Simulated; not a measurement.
## Run report: SbAs₂ (charge +1), single-point calculation

System: SbAs₂, charge +1.
Method: RKS PBE0-D4/def2-SVP.

The geometry comes from this level: r2SCAN-D4/def2-TZVP.

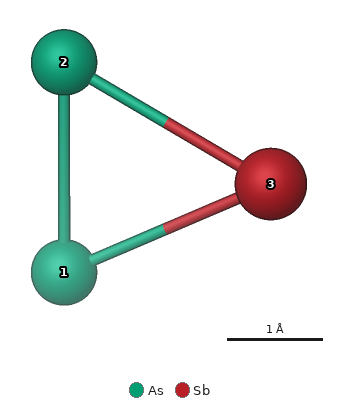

Figure 1. The input geometry (ball-and-stick view, seen at a tilt; atoms are numbered from 1 in the order of the input). Sticks mark near contacts.

**Results in brief**

| quantity | value |
| --- | --- |
| outcome | converged |
| total energy | −128184.4888 eV |
| mean-field energy | −128184.3649 eV |
| dispersion energy | −0.1238 eV |
| SCF solution under orbital rotations | stable |
| HOMO | −12.52 eV |
| LUMO | −8.90 eV |
| hardware | 4 threads of Arm Neoverse V2, 23 GiB of memory available, shared host |
| wall time | 1.9 s (CPU time 6.7 s) |
| peak memory | 0.19 GiB |

**The input**
```yaml
crystal:
  periodic: [false, false, false]
  atoms:
    - {symbol: As, position_ang: [0.212692, 0.052501, -1.364508]}
    - {symbol: As, position_ang: [-1.260727, 0.407575, 0.392879]}
    - {symbol: Sb, position_ang: [1.048035, -0.460076, 0.971629]}
basis:
  gaussian: {orbitals: def2-SVP, initial_orbitals: start.molden}
total_charge: 1
hamiltonian: {xc: pbe0, dispersion: d4}
output: {orbitals: {seedname: orbitals}}
```

Launched with:
```bash
dft run in.yaml --threads 4 --pin off --events-out ev --progress --plain --max-ram 3916MiB
```

**What the program printed**
```
Functional definition: PBE0
  name "PBE0"
  cite "Adamo & Barone, J. Chem. Phys. 110, 6158 (1999) doi:10.1063/1.478522"
  cite "Perdew, Burke & Ernzerhof, Phys. Rev. Lett. 77, 3865 (1996) doi:10.1103/PhysRevLett.77.3865"
  parent pbe
  parameter a = 0.25
  parameter kappa = 0.804
  parameter beta = 0.06672455060314922
  exchange = (1 - a)*pbe_x(kappa = kappa, mu = beta*pi^2/3) + a*exact_x
  correlation = pbe_c(beta = beta)
966 factors; integrals over basis functions are off by at most 6.7e-4 eV
mean field evaluation 1: about -128151.9252 eV, gradient 1.4e2 eV
mean field evaluation 2: about -128167.5135 eV, gradient 2.2e1 eV
mean field evaluation 4: about -128178.7852 eV, gradient 3.6e0 eV
mean field evaluation 8: about -128184.3569 eV, gradient 6.9e-1 eV
mean field evaluation 16: about -128184.3476 eV, gradient 1.5e0 eV
mean field -128184.36490956 eV, -4710.6885239433 hartree, gradient 3.8e-5 eV, S^2 0.000000; 1 other end points of the search recorded, 0 dependent functions left out
reference -128184.36493045 eV, -4710.6885247108 hartree; 44, 44 occupied and 46, 46 virtual orbitals, 966 factors
Total energy: -128184.48875120 eV, -4710.6930750396 hartree
```

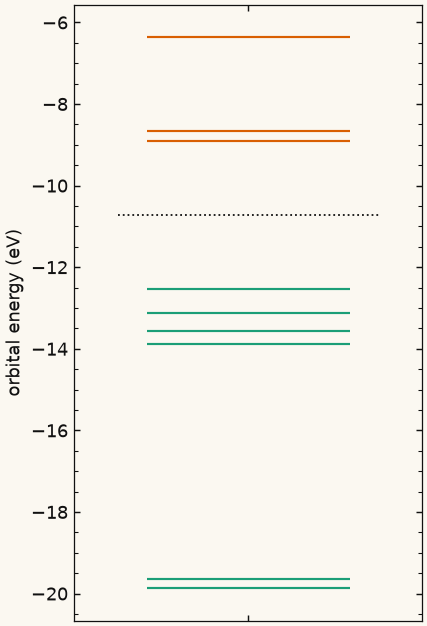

Figure 2. Orbital energies near the frontier; the dotted line parts filled from empty levels, and levels within 0.02 eV of each other stand side by side. Highest filled −12.52 eV, lowest empty −8.90 eV, 3.62 eV apart.
